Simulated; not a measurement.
## Run report: Si16O31F (charge +1), single-point calculation (part 1 of 2)

- system: Si16O31F (defect cell, 48 atoms in the cell, total charge +1)
- method: DFT PBE, scalar-relativistic, plane waves, PAW, spin-polarised

The structure derives from an entry of the Crystallography Open Database.

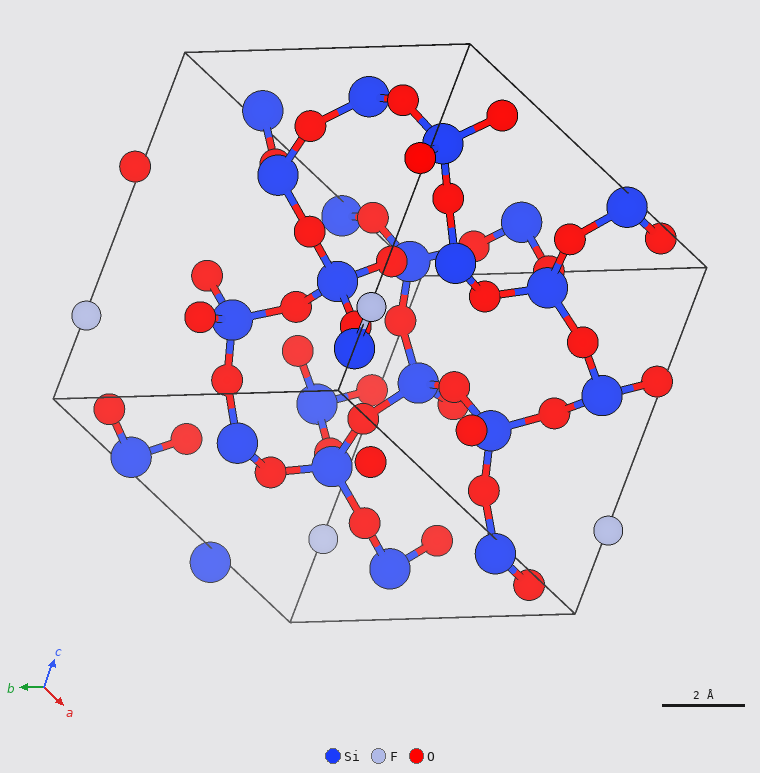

**Figure 1.** The structure (ball-and-stick view of the cell of the calculation, seen at an oblique angle). An atom can appear more than once, as a periodic image.

### Input
```yaml
crystal:
  lattice:
    - [-4.9329, 4.9329, 6.4645]
    - [4.9329, -4.9329, 6.4645]
    - [4.9329, 4.9329, -6.4645]
  atoms:
    - { symbol: Si, position: [0.6559185519, 0.1532369011, 0.3104239619] }
    - { symbol: Si, position: [0.1747175818, 0.6704142418, 0.3324021402] }
    - { symbol: Si, position: [0.1794038199, 0.1664123206, 0.831836931] }
    - { symbol: Si, position: [0.6369337999, 0.6471800903, 0.7988046851] }
    - { symbol: Si, position: [0.7924245697, 0.4809071972, 0.0081907464] }
    - { symbol: Si, position: [0.2809475739, 0.9656746793, 0.0121130085] }
    - { symbol: Si, position: [0.2643956116, 0.4517377571, 0.4962446138] }
    - { symbol: Si, position: [0.8003003409, 0.9707768728, 0.5007131402] }
    - { symbol: Si, position: [0.0592911739, 0.0663988113, 0.1604914925], spin: 0.2 }
    - { symbol: Si, position: [0.5902032462, 0.593240737, 0.175610682] }
    - { symbol: Si, position: [0.6223924477, 0.1067673482, 0.7002607179] }
    - { symbol: Si, position: [0.0827442423, 0.5986620674, 0.6892715922] }
    - { symbol: Si, position: [0.70134855, 0.0230077308, -0.0183439369] }
    - { symbol: Si, position: [0.2191902719, 0.537031671, 0.0023629482] }
    - { symbol: Si, position: [0.2664529561, 0.0593850831, 0.5402246284], spin: 0.11 }
    - { symbol: Si, position: [0.7034574362, 0.5292239959, 0.4880747822] }
    - { symbol: F, position: [-0.0189359101, -0.026852762, 0.2277628101], spin: 0.05 }
    - { symbol: O, position: [0.5755818915, 0.5303438643, 0.3024602661] }
    - { symbol: O, position: [0.5757886792, 0.0392277442, 0.8084150913] }
    - { symbol: O, position: [0.0783894442, 0.5447830328, 0.8268743739] }
    - { symbol: O, position: [0.6524400954, 0.3377000643, 0.4388920707] }
    - { symbol: O, position: [0.2144943176, 0.8650190094, 0.4905594532], spin: 0.2 }
    - { symbol: O, position: [0.160334339, 0.3447368922, 0.9493110913] }
    - { symbol: O, position: [0.6320129401, 0.8315416175, 0.9265307637] }
    - { symbol: O, position: [0.4684328497, 0.007977893, 0.1870573861] }
    - { symbol: O, position: [0.9736623865, 0.5584698271, 0.208068274] }
    - { symbol: O, position: [0.9930369058, 0.0146961622, 0.6665296705] }
    - { symbol: O, position: [0.4514825222, 0.4997648468, 0.6759230156] }
    - { symbol: O, position: [0.6420468995, 0.460539953, 0.0425110649] }
    - { symbol: O, position: [0.1375201248, 0.944001607, 0.0577929223], spin: 0.2 }
    - { symbol: O, position: [0.1258833573, 0.4593085426, 0.5507931005] }
    - { symbol: O, position: [0.6768133587, 0.969820667, 0.5745916843] }
    - { symbol: O, position: [0.7982122866, 0.1135980089, 0.4514407631] }
    - { symbol: O, position: [0.2817134032, 0.584093379, 0.4371808205] }
    - { symbol: O, position: [0.2907984241, 0.1206972453, 0.9838482432] }
    - { symbol: O, position: [0.7823307749, 0.6065162961, 0.9352302836] }
    - { symbol: O, position: [0.7088397787, 0.157539408, 0.1718088646] }
    - { symbol: O, position: [0.2299778353, 0.6708181103, 0.1945250065] }
    - { symbol: O, position: [0.279705668, 0.1883228193, 0.7392107827], spin: 0.05 }
    - { symbol: O, position: [0.6852238096, 0.6560591175, 0.6596126418] }
    - { symbol: O, position: [0.8871431748, 0.0734521783, 0.0125484791], spin: 0.2 }
    - { symbol: O, position: [0.4056537489, 0.5927192623, 0.0396605682] }
    - { symbol: O, position: [0.4466707975, 0.1167593809, 0.5621105528], spin: 0.2 }
    - { symbol: O, position: [0.8991766524, 0.5995701052, 0.5550935761] }
    - { symbol: O, position: [0.2026779025, 0.2558419543, 0.322138154], spin: 0.2 }
    - { symbol: O, position: [0.7343996492, 0.7832589308, 0.3116437755] }
    - { symbol: O, position: [0.7720890278, 0.2951274248, 0.8495792371] }
    - { symbol: O, position: [0.2271815263, 0.7875314655, 0.8183390415] }
magnetization:
  spin_polarized: true
total_charge: 1
basis:
  ecutwfc: 420
  fft_grid_basis: typed
kpoints:
  mp_grid: { grid: [2, 2, 2] }
hamiltonian:
  xc: pbe
  pseudopotentials: { kind: paw }
scf:
  occupations: { method: gaussian, width: 0.05 }
output:
  forces: true
  stress: false
  eigenvalues: true
  bader: true
  write_density: true
  volumetric_format: npy
  populations: true
```

Run on 4 threads of Intel Xeon @ 2.50GHz (Skylake/Cascade Lake), 32 GiB of memory available, shared host.

Run as:
```bash
dft run input.yaml --threads 4 --pin off --max-ram 10240MiB --backend cpu --events-out ev --progress --plain --runs-dir out
```

### Output
```
Engine: dft, x86_64-unknown-linux-gnu
Pseudopotentials: kind: paw
Pseudopotential: Si, paw, valence charge 4, recommended cutoff 420 eV (normal), Si.paw
Pseudopotential: F, paw, valence charge 7, recommended cutoff 420 eV (normal), F.paw
Pseudopotential: O, paw, valence charge 6, recommended cutoff 420 eV (normal), O.paw
Functional definition: PBE
  parameter kappa = 0.804
  parameter beta = 0.06672455060314922
  exchange = pbe_x(kappa = kappa, mu = beta*pi^2/3)
  correlation = pbe_c(beta = beta)
Crystal: 48 atoms, lattice volume = 629.216 Å³
Basis set: ecut = 420 eV, 12345 PW (Γ), exchange–correlation on 128×128×128 points (8 copies of the dense FFT grid, shifted against one another)
Bands: 177, of which v1, the nominal top of the filled ones, is band 128 counted from 1 (127 counted from 0)
Symmetry: 1 space group operations
Space group: P1 (ITA 1), of the structure as read, at distance tolerance 8.6e-5 Å
Magnetic group: BNS 1.1 (UNI 1), of the structure as read, at distance tolerance 8.6e-5 Å
k-points: 8
Non-local potential: Si, projectors of the file, l = 0: 2, l = 1: 2, l = 2: 2
Non-local potential: F, projectors of the file, l = 0: 2, l = 1: 2, l = 2: 1
Non-local potential: O, projectors of the file, l = 0: 2, l = 1: 2, l = 2: 1
PAW form: soft (Blöchl's): semilocal exchange-correlation on the pseudo side does not see the compensation charge
PAW one-centre angular grid: Si, 110 points (default); XC on 64 Gauss nodes
PAW one-centre angular grid: F, 110 points (default); XC on 64 Gauss nodes
PAW one-centre angular grid: O, 110 points (default); XC on 64 Gauss nodes
Initial density: superposition of atomic densities (chi_scale 0.1, normalization cell, long waves kept (reshape's long-wave potential 0.30 eV rms))
Starting moments: Σ|m| = 1.41 μB on 9 of 48 sites
Initial wavefunctions: pseudopotential atomic-orbital guess
Functional: x = pbe(κ = 0.804, μ = 0.2195149727645171), c = pbe(β = 0.06672455060314922)
SCF iter   1: F=—  HF=-28661.575733 eV  |F-HF|=—  |Δ(HF+E_count)|=         —  Δρ=7.17e-2 (↑6.86e-2 ↓7.17e-2)  dr2=1.19e2  dr2_m=1.71e-1  M=0.000 μB ∫|m|=0.168 μB  β_m=0.30  ethr=3.10e-3  ⟨swp⟩=6.6  Hψ=12077  notcnv=0  defer=351
preconditioner: auto → Resta (q_TF=auto, 2.349 Å⁻¹)  ε∞=2.8  [insulator: Δε(μ)=2.686 eV  Ē_g=17.872 eV  σ=0.050 eV  W_gap=1.00  n_scr=152 (ndim 8)  ℏωp=23.7 eV  f_vac=0.038  D(μ)=0.00/eV (n_scr^D=0)  ε∞_Penn≈2.8]
spin=Collinear: Resta preconditioning applied to the charge; magnetization (m = ρ↑ − ρ↓) channel mixes plain (no charge-response kernel on spin).
SCF iter   2: F=—  HF=-28632.674838 eV  |F-HF|=—  |Δ(HF+E_count)|=    2.89e1  Δρ=3.13e-2 (↑2.95e-2 ↓3.13e-2)  dr2=2.45e1  dr2_m=8.81e-2  M=0.000 μB ∫|m|=0.129 μB  β_m=0.30  ethr=3.10e-3  ⟨swp⟩=3.0  Hψ=5532  notcnv=0  defer=674
SCF iter   3: F=—  HF=-28626.938160 eV  |F-HF|=—  |Δ(HF+E_count)|=    5.74e0  Δρ=1.67e-2 (↑1.67e-2 ↓1.62e-2)  dr2=3.75e0  dr2_m=4.63e-2  M=0.000 μB ∫|m|=0.107 μB  β_m=0.30  ethr=3.10e-3  ⟨swp⟩=3.8  Hψ=5707  notcnv=0  defer=687
SCF iter   4: F=—  HF=-28626.526941 eV  |F-HF|=—  |Δ(HF+E_count)|=   4.11e-1  Δρ=8.33e-3 (↑8.33e-3 ↓7.90e-3)  dr2=8.37e-1  dr2_m=2.48e-2  M=0.000 μB ∫|m|=0.079 μB  β_m=0.30  ethr=1.46e-3  ⟨swp⟩=3.1  Hψ=3438  notcnv=0  defer=698
SCF iter   5: F=—  HF=-28626.526100 eV  |F-HF|=—  |Δ(HF+E_count)|=   8.41e-4  Δρ=2.41e-3 (↑1.94e-3 ↓2.41e-3)  dr2=5.52e-2  dr2_m=1.31e-2  M=0.000 μB ∫|m|=0.063 μB  β_m=0.30  ethr=3.27e-4  ⟨swp⟩=4.1  Hψ=4457  notcnv=0  defer=698
SCF iter   6: F=—  HF=-28626.552007 eV  |F-HF|=—  |Δ(HF+E_count)|=   2.59e-2  Δρ=1.41e-3 (↑1.41e-3 ↓1.20e-3)  dr2=9.10e-3  dr2_m=7.14e-3  M=0.000 μB ∫|m|=0.048 μB  β_m=0.30  ethr=2.16e-5  ⟨swp⟩=2.0  Hψ=5116  notcnv=0  defer=698
SCF iter   7: F=—  HF=-28626.559726 eV  |F-HF|=—  |Δ(HF+E_count)|=   7.72e-3  Δρ=8.91e-4 (↑8.91e-4 ↓8.53e-4)  dr2=1.91e-3  dr2_m=3.88e-3  M=0.000 μB ∫|m|=0.038 μB  β_m=0.30  ethr=3.55e-6  ⟨swp⟩=2.1  Hψ=3586  notcnv=0  defer=698
Mixer restart at iter 7: flushing history
spin-set hold released at iteration 7 (site moments contracting): the magnetisation degrees of freedom join the quasi-Newton model from the next iteration; the mixer history was flushed
SCF iter   8: F=—  HF=-28626.560993 eV  |F-HF|=—  |Δ(HF+E_count)|=   1.27e-3  Δρ=6.51e-4 (↑6.51e-4 ↓6.33e-4)  dr2=9.95e-4  dr2_m=2.12e-3  M=0.000 μB ∫|m|=0.030 μB  β_m=0.65  ethr=7.47e-7  ⟨swp⟩=1.5  Hψ=2153  notcnv=0  defer=698
SCF iter   9: F=—  HF=-28626.562949 eV  |F-HF|=—  |Δ(HF+E_count)|=   1.96e-3  Δρ=7.83e-5 (↑7.83e-5 ↓6.32e-5)  dr2=7.54e-5  dr2_m=1.27e-5  M=0.000 μB ∫|m|=0.005 μB  β_m=0.70  ethr=3.89e-7  ⟨swp⟩=2.2  Hψ=4137  notcnv=0  defer=698
SCF iter  10: F=—  HF=-28626.563575 eV  |F-HF|=—  |Δ(HF+E_count)|=   6.26e-4  Δρ=4.40e-5 (↑3.15e-5 ↓4.40e-5)  dr2=2.37e-5  dr2_m=1.63e-6  M=0.000 μB ∫|m|=0.002 μB  β_m=0.67  ethr=2.94e-8  ⟨swp⟩=2.1  Hψ=4098  notcnv=0  defer=698
SCF iter  11: F=—  HF=-28626.563580 eV  |F-HF|=—  |Δ(HF+E_count)|=   5.16e-6  Δρ=1.03e-5 (↑1.03e-5 ↓8.33e-6)  dr2=1.63e-6  dr2_m=1.19e-7  M=0.000 μB ∫|m|=0.000 μB  β_m=0.70  ethr=9.26e-9  ⟨swp⟩=2.0  Hψ=3868  notcnv=0  defer=698
SCF iter  12: F=—  HF=-28626.563581 eV  |F-HF|=—  |Δ(HF+E_count)|=   6.23e-7  Δρ=3.47e-6 (↑3.22e-6 ↓3.47e-6)  dr2=2.76e-7  dr2_m=2.03e-8  M=0.000 μB ∫|m|=0.000 μB  β_m=0.76  ethr=6.35e-10  ⟨swp⟩=2.1  Hψ=4062  notcnv=0  defer=698
SCF iter  13: F=—  HF=-28626.563581 eV  |F-HF|=—  |Δ(HF+E_count)|=   2.03e-7  Δρ=1.94e-6 (↑1.94e-6 ↓1.75e-6)  dr2=6.86e-8  dr2_m=1.24e-9  M=0.000 μB ∫|m|=0.000 μB  β_m=0.67  ethr=3.91e-11  ⟨swp⟩=17.5  Hψ=19908  notcnv=0
SCF iter  14: F=—  HF=-28626.563581 eV  |F-HF|=—  |Δ(HF+E_count)|=   1.54e-9  Δρ=5.18e-7 (↑4.88e-7 ↓5.18e-7)  dr2=3.64e-9  dr2_m=7.46e-10  M=0.000 μB ∫|m|=0.000 μB  β_m=0.75  ethr=2.68e-11  ⟨swp⟩=3.9  Hψ=7637  notcnv=0
SCF iter  15: F=-28626.563581 eV  HF=-28626.563581 eV  |F-HF|=1.31e-10  |Δ(HF+E_count)|=   3.73e-9  Δρ=2.81e-7 (↑2.81e-7 ↓2.71e-7)  dr2=1.24e-9  dr2_m=1.13e-10  M=0.000 μB ∫|m|=0.000 μB  ethr=1.42e-12  ⟨swp⟩=2.8  Hψ=5090  notcnv=0
SCF 1 converged in 15 iterations: F = -28626.563581 eV  dr2 = 1.24e-9
  greatest PAW one-centre occupation: 0.934 electrons in one spin orbital (limit 2), on the F atom at site 16 (counted from 0), in its partial waves of l = 0
```

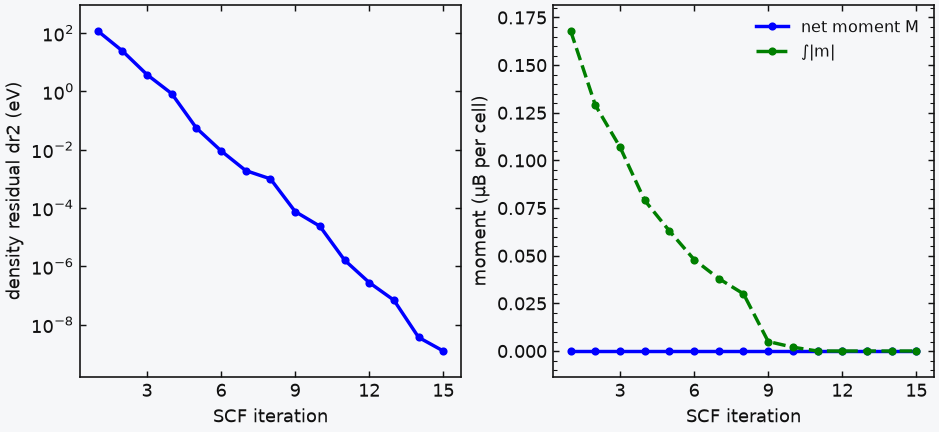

**Figure 2.** Convergence of the self-consistent field: density residual dr2 and magnetic moment against the SCF iteration. The residual falls at every step. The net moment stays at 0.0 μB per cell, and ∫|m| falls to zero.

```
WARN: the starting moments were not kept: the SCF closed with an absolute magnetisation of 1.7e-5 μB, where they sum to 1.41 μB in size (9 sites). That is at most 0.1 of that sum. Measured as dr2_m measures the in/out step, that magnetisation stands 2.7e-11 eV from none, at or under the dr2_threshold of 1.0e-7 eV: it is no larger than a step whose dr2_m would equal this threshold. The system may hold no moment; this SCF shows only that its start led to no more than that. To try another start: raise the starting moments (crystal.atoms[].spin, magnetization.per_species, magnetization.initial_magnetization, or on a non-collinear deck that types none of these the spinor_matrix: blocks that start its atoms; where the total moment is fixed, keep their sum and leave initial_magnetization as it is; typed ones take the place of any that the run laid by itself, positive ones on a crystal's lanthanoids without a Hubbard term where scf.initial_density.shell_occupations: [] is typed) or, if the notice of its spin-set hold's release reads "site moments contracting" or "site moments show no strong build", lengthen the hold (scf.mixing.spin_hold: { on: { confirm: 4 } }). Each may lead to a state that holds a moment. A second SCF, from the converged charge density, with the starting moments and any scf.initial_density.shell_occupations laid on it anew, would have followed, and was not run: the deck does not ask for one (magnetization.retry_lost_moments is false, the default). To let it run, set magnetization.retry_lost_moments: true and run the deck again, where that key's refused combinations let it; where memory then withholds it, that run's warning says so.
SCF converged after 15 iterations
Magnetization: 0.0000 μB (128.0000 up, 128.0000 down)
Absolute magnetization: 0.0000 μB (∫|ρ↑−ρ↓|, with the PAW one-centre terms)
Spin contamination: 0.0000 ħ² per cell (⟨S²⟩ above its minimum at these occupations)
Per-site moments (μB) at R_I (Å): [(1.7272183128670846e-9, 0.6699128634362791), (4.67760260825913e-8, 0.6684902091630995), (1.6594995156825003e-8, 0.6697020941392083), (-3.7217767717298256e-9, 0.6689374024036121), (-5.129544704571641e-9, 0.6667315149162344), (8.754405617387098e-8, 0.6681207877695475), (7.925804210997753e-8, 0.6678446511190991), (-2.796477298169214e-9, 0.668405661758177), (6.344587969865103e-8, 0.6650694702124953), (-1.8474660074759471e-9, 0.669426839905392), (5.8920875785120495e-8, 0.6687883389948759), (-5.108206679528541e-10, 0.6687952560282765), (9.246052872485292e-8, 0.6663553053361867), (-1.0149721607357149e-9, 0.6687079246393145), (-1.27713750578162e-7, 0.6780783972716763), (1.359331762910404e-10, 0.6679139442505434), (6.732649532217466e-7, 0.6668360891413123), (-1.9969546174242903e-8, 0.6691275162078483), (1.0012406545341363e-7, 0.6663553053361867), (1.0083045705026158e-8, 0.6706861595397094), (-7.137504262587295e-9, 0.6699128634362791), (-5.259794916820085e-7, 0.6685528389906219), (1.61115881266563e-8, 0.6703403849743235), (8.255815987817211e-8, 0.6704391519518773), (1.8352613802259783e-8, 0.670356678507623), (2.8298230279891112e-8, 0.6667315149162344), (1.8118509809094418e-8, 0.668405661758177), (3.5824465710611796e-8, 0.6703233660780443), (6.440974307528417e-9, 0.669426839905392), (-1.3352776022581505e-6, 0.6670958506832732), (4.148550863177121e-8, 0.6678446511190991), (1.7836258491944783e-8, 0.6687883389948759), (1.4814131245396544e-8, 0.6702498457672087), (1.4555621916656809e-7, 0.6695539525266494), (1.0070075665419208e-7, 0.6681207877695475), (5.017387967817712e-9, 0.6692862574355917), (-1.6284945415140259e-9, 0.67048210746953), (3.368125060806233e-8, 0.6687079246393145), (1.1192243375834726e-7, 0.6709237155689614), (-5.06642020262743e-11, 0.6679139442505434), (-1.3360186417655666e-6, 0.6702743937739891), (4.179259877419058e-9, 0.6713099428301632), (-1.2899717114060518e-6, 0.6701218500023536), (-1.1860469551339707e-8, 0.6690404875220392), (-1.2928751846755934e-6, 0.6650694702124953), (6.340189855552611e-9, 0.6692901615687806), (1.1397118979033383e-7, 0.6710538973904877), (4.479675343357751e-9, 0.6703605496447403)]
Free energy (F): -28626.563581 eV
Harris-Foulkes:  -28626.563581 eV  (|F-HF|=1.31e-10)
Internal energy: -28626.563581 eV  (E = F + TS)
E sigma→0 (E₀):  -28626.563581 eV
Fermi energy:    3.063440 eV
--- Per-component energies (eV) ---
  E_band       = -1210.862483
  E_kinetic    = 6441.895791
  E_local      = -16444.962066  (includes V_loc(G=0)·N_el)
  E_nonlocal   = 1943.236228
  E_hartree    = 5942.359621
  E_xc         = -3263.133934
  E_vxc        = -3787.119096  (∫ρ·V_xc dr)
  E_paw        = -13335.888215  (= ΣΔE_a)
  E_vpaw       = -1248.712769  (= ΣTr[D̂ρ^β])
  E_aug_tail   = 0.082012  (compensation charges beyond the density's cutoff)
  E_ewald      = -9910.153018
  E_smearing   = -0.000000  (= −TS)
  E_closure    = -0.000000  (closes the sum)
  E_deformation_potential = 11.422401  (in the stress; not in F)
  Σ components = -28626.563581   (vs F -28626.563581, Δ=0.00e0)
```

Run time: the run behind this (48 atoms in its input) needed 4.9 min of wall time on 4 threads of Intel Xeon Platinum 8259CL (Skylake/Cascade Lake). The machine was shared, so the time is rough. The program was a development build.
